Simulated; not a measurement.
# Single-point calculation of SrRu2As2

The run: single-point calculation of SrRu2As2 (I4/mmm, 5 atoms in the cell). Method and program: DFT r2SCAN, scalar-relativistic, plane waves, PAW, no spin polarisation.

The structure derives from a Materials Project entry. It belongs to a series of runs on one base structure; here: the database's cell and atoms.

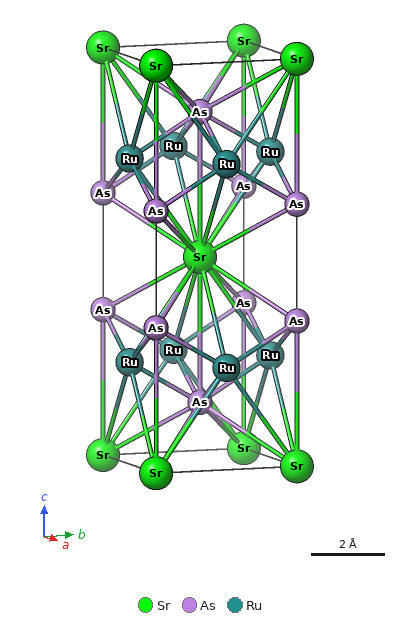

**Figure 1.** The structure as given in the input (ball-and-stick view of the cell 2 times as large as that of the calculation, set on its symmetry axes, seen slightly off an axis). An atom can appear more than once, as a periodic image.

Key numbers

| quantity | value |
| --- | --- |
| outcome | converged |
| space group (tolerance 0.01 Å) | I4/mmm (139) |
| electrons treated | 72 |
| free energy | −25069.5436 eV |
| Fermi energy | 14.052 eV |
| gap on the k-point mesh | none (metallic) |
| pressure | −0.29 GPa |
| largest force (length of the vector) | 0.045 eV/Å |
| hardware | 2 threads of Oxide Virtual Turin-like (Zen 5), 32 GiB of memory available, shared host |
| wall time | 75 s (CPU time 2.4 min) |
| peak memory | 1.3 GiB |

The input
```yaml
crystal:
  lattice:
    - [-2.0874049957, 2.0874049957, 5.7004824007]
    - [2.0874049957, -2.0874049957, 5.7004824007]
    - [2.0874049957, 2.0874049957, -5.7004824007]
  atoms:
    - { symbol: Sr, position: [0.0, 0.0, 0.0] }
    - { symbol: As, position: [0.64322202, 0.64322202, 0.0] }
    - { symbol: As, position: [0.35677798, 0.35677798, 0.0] }
    - { symbol: Ru, position: [0.25, 0.75, 0.5] }
    - { symbol: Ru, position: [0.75, 0.25, 0.5] }
basis:
  ecutwfc: 500
kpoints:
  mp_grid: { grid: [12, 12, 12] }
hamiltonian:
  xc: r2scan
scf:
  occupations: { method: gaussian, width: 0.1 }
output:
  forces: true
  stress: true
  eigenvalues: true
  populations: true
  write_density: true
  write_potential: true
  elf: true
  volumetric_format: npy
```

Command:
```bash
dft run input.yaml --threads 2 --pin off --max-ram 5120MiB --backend cpu --events-out ev --progress --plain --runs-dir out
```

The program's output
```
Engine: dft, x86_64-unknown-linux-gnu
Pseudopotentials: kind: paw
Pseudopotential: Sr, paw, valence charge 10, recommended cutoff 500 eV (meta_gga), Sr.paw
Pseudopotential: As, paw, valence charge 15, recommended cutoff 500 eV (meta_gga), As.paw
Pseudopotential: Ru, paw, valence charge 16, recommended cutoff 500 eV (meta_gga), Ru.paw
Functional definition: r2SCAN
  parameter k0 = 0.174
  parameter k1 = 0.065
  parameter a1 = 4.9479
  exchange = r2scan_x(k0 = k0, k1 = k1, a1 = a1)
  correlation = r2scan_c
Crystal: 5 atoms, lattice volume = 99.354 Å³
Basis set: ecut = 500 eV, 2509 PW (Γ), exchange–correlation on 192×192×192 points (64 copies of the dense FFT grid, shifted against one another)
Bands: 44, of which v1, the nominal top of the filled ones, is band 36 counted from 1 (35 counted from 0)
Symmetry: 16 space group operations
Space group: I4/mmm (ITA 139), of the structure as read, at distance tolerance 4.6e-5 Å
k-points: 163 of 1728
Non-local potential: Sr, projectors of the file, l = 0: 3, l = 1: 2, l = 2: 2
Non-local potential: As, projectors of the file, l = 0: 2, l = 1: 2, l = 2: 3, l = 3: 1
Non-local potential: Ru, projectors of the file, l = 0: 3, l = 1: 2, l = 2: 2, l = 3: 1
PAW form: soft (Blöchl's): semilocal exchange-correlation on the pseudo side does not see the compensation charge
PAW frozen core: Sr, regenerated for the run's functional (the file was generated under x = pbe(κ = 0.804, μ = 0.2195149727645171), c = pbe(β = 0.06672455060314922))
PAW frozen core: As, regenerated for the run's functional (the file was generated under x = pbe(κ = 0.804, μ = 0.2195149727645171), c = pbe(β = 0.06672455060314922))
PAW frozen core: Ru, regenerated for the run's functional (the file was generated under x = pbe(κ = 0.804, μ = 0.2195149727645171), c = pbe(β = 0.06672455060314922))
PAW one-centre angular grid: Sr, 302 points (default); XC on 160 Gauss nodes
PAW one-centre angular grid: As, 590 points (default); XC on 160 Gauss nodes
PAW one-centre angular grid: Ru, 590 points (default); XC on 160 Gauss nodes
Initial density: superposition of atomic densities (neutral atoms: chi_scale 0, normalization atom), corrected by the library's trained network
Initial wavefunctions: pseudopotential atomic-orbital guess
Functional: x = r2scan, c = r2scan; τ floored in thin density (d = 2e-4 eV/Å³)
SCF iter   1: F=—  HF=-25069.492943 eV  |F-HF|=—  |Δ(HF+E_count)|=         —  Δρ=6.97e-3  dr2=1.10e-1  dr2_τ=2.95e-2  ethr=1.77e-3  ⟨swp⟩=7.8  Hψ=30960  notcnv=0
preconditioner: auto → Kerker (q_TF=auto, 2.586 Å⁻¹)  [metal: Δε(μ)=0.017 eV  Ē_g=10.021 eV  σ=0.100 eV  W_gap=0.10  n_scr=32 (ndim 8)  ℏωp=21.7 eV  f_vac=0.001  D(μ)=1.46/eV (n_scr^D=10)]
SCF iter   2: F=—  HF=-25069.549527 eV  |F-HF|=—  |Δ(HF+E_count)|=   5.66e-2  Δρ=4.16e-3  dr2=3.26e-2  dr2_τ=1.35e-3  ethr=1.52e-4  ⟨swp⟩=2.3  Hψ=11999  notcnv=0  defer=470
SCF iter   3: F=—  HF=-25069.546737 eV  |F-HF|=—  |Δ(HF+E_count)|=   2.79e-3  Δρ=1.81e-3  dr2=1.40e-2  dr2_τ=2.81e-4  ethr=4.52e-5  ⟨swp⟩=1.1  Hψ=6741  notcnv=0  defer=470
SCF iter   4: F=—  HF=-25069.543889 eV  |F-HF|=—  |Δ(HF+E_count)|=   2.85e-3  Δρ=8.46e-4  dr2=1.34e-3  dr2_τ=2.21e-5  ethr=1.95e-5  ⟨swp⟩=2.0  Hψ=8547  notcnv=0  defer=470
SCF iter   5: F=—  HF=-25069.543711 eV  |F-HF|=—  |Δ(HF+E_count)|=   1.78e-4  Δρ=3.86e-4  dr2=2.48e-4  dr2_τ=1.98e-5  ethr=1.86e-6  ⟨swp⟩=2.0  Hψ=11089  notcnv=0  defer=470
SCF iter   6: F=—  HF=-25069.543681 eV  |F-HF|=—  |Δ(HF+E_count)|=   2.98e-5  Δρ=1.52e-4  dr2=3.36e-5  dr2_τ=1.67e-6  ethr=3.45e-7  ⟨swp⟩=2.0  Hψ=11251  notcnv=0  defer=470
SCF iter   7: F=—  HF=-25069.543615 eV  |F-HF|=—  |Δ(HF+E_count)|=   6.65e-5  Δρ=5.20e-5  dr2=6.59e-6  dr2_τ=2.18e-7  ethr=4.67e-8  ⟨swp⟩=2.1  Hψ=12571  notcnv=0  defer=470
SCF iter   8: F=—  HF=-25069.543615 eV  |F-HF|=—  |Δ(HF+E_count)|=   2.32e-7  Δρ=1.57e-5  dr2=6.81e-7  dr2_τ=8.16e-9  ethr=9.16e-9  ⟨swp⟩=2.0  Hψ=9304  notcnv=0  defer=470
SCF iter   9: F=-25069.543615 eV  HF=-25069.543615 eV  |F-HF|=5.17e-10  |Δ(HF+E_count)|=   1.77e-8  Δρ=3.38e-6  dr2=1.83e-8  dr2_τ=7.28e-10  ethr=1.39e-10  ⟨swp⟩=14.8  Hψ=57360  notcnv=0
SCF 1 converged in 9 iterations: F = -25069.543615 eV  dr2 = 1.83e-8
  greatest PAW one-centre occupation: 0.999 electrons in one spin orbital (limit 2), on the As atom at site 2 (counted from 0), in its partial waves of l = 2
SCF converged after 9 iterations
Free energy (F): -25069.543615 eV
Harris-Foulkes:  -25069.543615 eV  (|F-HF|=5.17e-10)
Internal energy: -25069.536081 eV  (E = F + TS)
E sigma→0 (E₀):  -25069.539848 eV
Entropy (-TS):   -0.007534 eV (-1.507 meV/atom)
Fermi energy:    14.052471 eV
--- Per-component energies (eV) ---
  E_band       = -849.249968
  E_kinetic    = 1489.427086
  E_local      = -8689.994746  (includes V_loc(G=0)·N_el)
  E_nonlocal   = -445.979559
  E_hartree    = 3845.599102
  E_xc         = -682.410966
  E_vxc        = -883.524223  (∫ρ·V_xc dr)
  E_paw        = -13374.298096  (= ΣΔE_a)
  E_vpaw       = -66.717447  (= ΣTr[D̂ρ^β])
  E_aug_tail   = 0.000167  (compensation charges beyond the density's cutoff)
  E_vtau       = 56.348636  (kinetic-family band-sum trace: ∫τ·v_τ [+ j·A + Jᵃ·Aᵃ] dr)
  E_ewald      = -7208.196305
  E_core_change = -3.682763  (= ΣΔE_core)
  E_smearing   = -0.007534  (= −TS)
  E_closure    = 0.000000  (closes the sum)
  Σ components = -25069.543615   (vs F -25069.543615, Δ=0.00e0)
--- Forces (eV/Å), atoms counted from 1 ---
  atom   1  Sr     0.00000000     0.00000000     0.00000000
  atom   2  As     0.00000000    -0.00000000     0.04475160
  atom   3  As     0.00000000    -0.00000000    -0.04475160
  atom   4  Ru    -0.00000000    -0.00000000     0.00000000
  atom   5  Ru     0.00000000    -0.00000000     0.00000000
  max |Σ_I F_I| component: 4.77e-18 eV/Å
--- Stress (GPa, compression-positive) ---
       -0.428718       0.000000       0.000000
        0.000000      -0.428718      -0.000000
        0.000000      -0.000000      -0.025482
  P = ⅓ Tr σ = -0.2943 GPa (-2.943 kbar)
--- Band table (eV; the first three rows and the last of 163) ---
  k-point 0: bands = ["-60.4118", "-60.3697", "-29.8766", "-29.8766", "-29.6468", "-29.6468", "-29.5864", "-29.5322", "-22.9788", "-22.5361", "-22.5361", "-22.5349", "-22.5300", "-22.5300", "-22.5290", "-22.5249", "-22.5191", "-22.5147", "-22.5123", "-4.3865", "-4.3865", "-4.3491", "0.8675", "2.4005", "7.8390", "9.1383", "9.1383", "9.5250", "10.0894", "10.7977", "10.7977", "12.8467", "13.1264", "13.6887", "13.9008", "13.9008", "15.1508", "15.2723", "16.4997", "17.0008", "17.0008", "18.7009", "18.9980", "19.2385"]
  k-point 1: bands = ["-60.4104", "-60.3711", "-29.8788", "-29.8599", "-29.6647", "-29.6453", "-29.5843", "-29.5337", "-22.9779", "-22.5365", "-22.5364", "-22.5349", "-22.5321", "-22.5307", "-22.5272", "-22.5250", "-22.5192", "-22.5145", "-22.5123", "-4.4014", "-4.3952", "-4.3452", "0.9610", "2.4127", "7.9559", "8.9759", "9.2094", "9.5682", "10.2163", "10.5856", "10.8471", "12.7885", "13.1212", "13.5187", "13.6962", "13.7420", "15.0333", "15.3486", "16.2279", "17.0311", "17.3396", "18.6195", "19.1987", "19.3394"]
  k-point 2: bands = ["-60.4064", "-60.3749", "-29.8847", "-29.8142", "-29.7132", "-29.6411", "-29.5786", "-29.5379", "-22.9755", "-22.5377", "-22.5372", "-22.5349", "-22.5347", "-22.5325", "-22.5252", "-22.5251", "-22.5195", "-22.5140", "-22.5122", "-4.4372", "-4.4187", "-4.3352", "1.2100", "2.4483", "8.1747", "8.7552", "9.4056", "9.7137", "10.0141", "10.5105", "10.9468", "12.6560", "13.0149", "13.1398", "13.2786", "13.3582", "14.8120", "15.4814", "15.6587", "17.4944", "18.0689", "18.0838", "18.7846", "19.4216"]
  k-point 162: bands = ["-60.4118", "-60.3697", "-29.8766", "-29.8766", "-29.6468", "-29.6468", "-29.5866", "-29.5321", "-22.9782", "-22.5339", "-22.5339", "-22.5326", "-22.5322", "-22.5322", "-22.5292", "-22.5272", "-22.5189", "-22.5145", "-22.5125", "-4.3850", "-4.3850", "-4.3799", "1.4395", "1.7683", "7.9068", "9.1215", "9.1215", "9.5220", "10.0985", "10.6598", "10.6598", "12.3068", "13.6972", "14.1641", "14.1641", "14.4464", "14.9280", "15.2722", "16.5708", "17.8616", "17.8648", "17.8648", "18.7776", "19.4258"]
--- Löwdin populations: 5 sites ---
  site symbol       q [e]
     0     Sr      8.3725
     1     As     15.3823
     2     As     15.3823
     3     Ru     16.1278
     4     Ru     16.1278
  spilling = 0.008435 (of n_electrons = 72.000000)
```

File populations.tsv
```
# site	symbol	l	j	q
# orbitals = lowdin
# n_electrons = 72.000000
# spilling = 0.008435
0	Sr	0_4S	-	1.974291
0	Sr	0_5S	-	0.412299
0	Sr	1_4P	-	5.985922
1	As	0_4S	-	1.649019
1	As	1_4P	-	3.734763
1	As	2_3D	-	9.998499
2	As	0_4S	-	1.649019
2	As	1_4P	-	3.734763
2	As	2_3D	-	9.998499
3	Ru	0_4S	-	1.962906
3	Ru	0_5S	-	0.545324
3	Ru	1_4P	-	5.989754
3	Ru	2_4D	-	7.629827
4	Ru	0_4S	-	1.962906
4	Ru	0_5S	-	0.545324
4	Ru	1_4P	-	5.989754
4	Ru	2_4D	-	7.629827
```

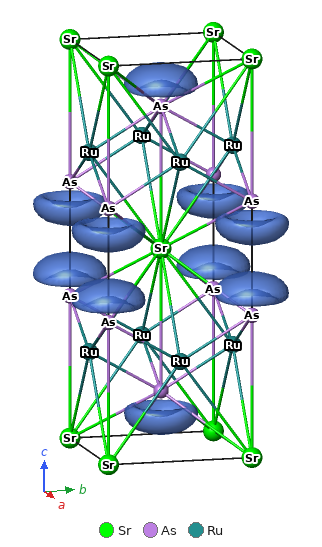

**Figure 2.** Isosurface of the electron localisation function at 0.65 (blue), seen slightly off an axis. Only the valence region is drawn (cores and ρ < 0.01 e/Å³ removed). Sticks mark near contacts. The outline is the cell set on symmetry axes. Profiles from the grid: As–Ru (2.42 Å): the ELF is about 0.40 at the midpoint. Sr–As (3.37 Å): the ELF peaks at about 0.65 in the valence shell of As, 1.1 Å from its nucleus, and drops to about 0.05 between the two atoms; a polar contact without a shared pair, in a metal. Core electrons are frozen (PAW), so the fields are smoothed inside the atomic spheres.

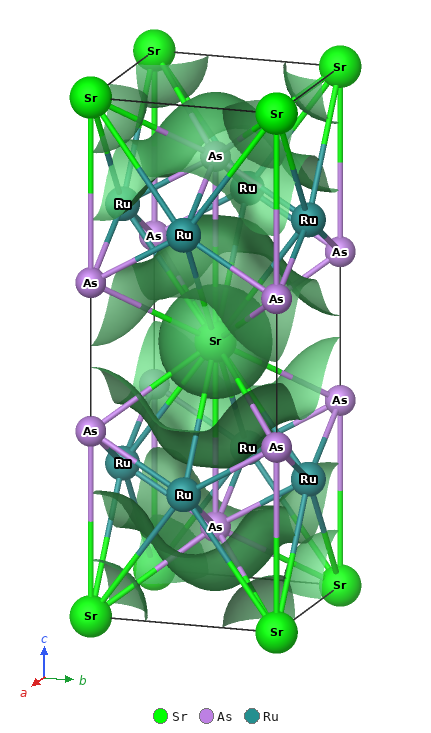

**Figure 3.** Isosurface of the valence charge density (pseudo) at 0.2 e/Å³ (green), seen slightly off an axis. Sticks mark near contacts. The outline is the cell set on symmetry axes. At this value the density is joined into sheets; it holds about 95 % of the electrons treated as valence (semicore included). It is pinched off along the Sr–As (3.37 Å) and Sr–Ru (3.53 Å) contacts. On the grid the lowest density along these lines, outside the cores, is 0.58 e/Å³ (As–Ru, 2.42 Å), 0.09 e/Å³ (Sr–As, 3.37 Å) and 0.08 e/Å³ (Sr–Ru, 3.53 Å).

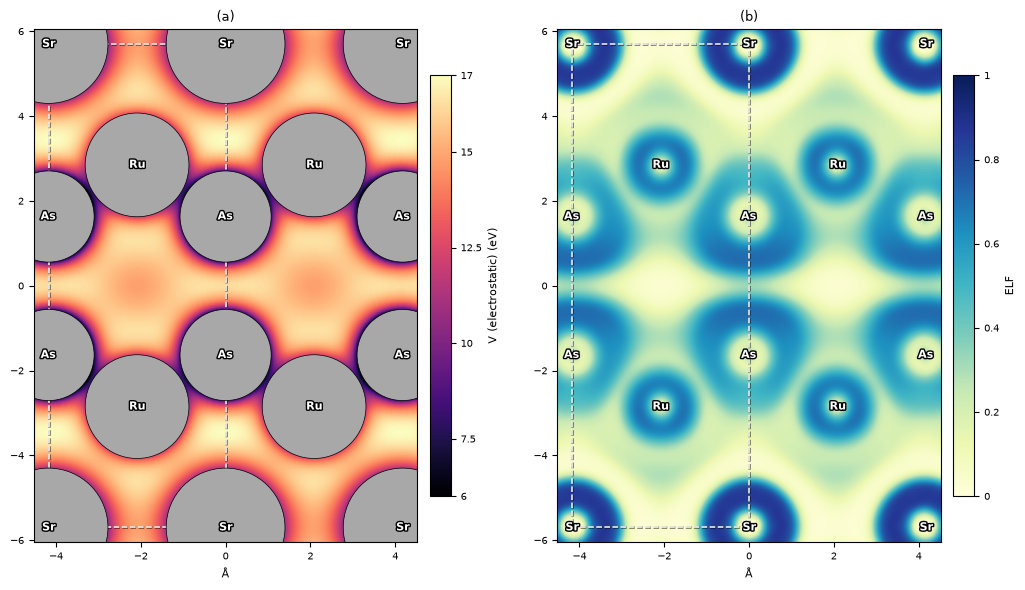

**Figure 4.** (a) electrostatic potential energy of an electron; (b) electron localisation function on the (010) plane of the conventional cell. Grey discs, where drawn, cover atomic cores. The section cuts through Sr, As and Ru sites. As–Ru (2.42 Å): the ELF is about 0.40 at the midpoint. Sr–Ru (3.53 Å): the ELF is about 0.15 at the midpoint (no localised pair between them). The strong features right at Sr and Ru lie inside the PAW spheres (semicore, d or f shells) and say nothing about bonding. Outside the cores the potential energy rises away from the atoms and is highest about 1.8 Å from the nearest atoms; outside the discs it spans about 11 eV, and its zero is arbitrary.
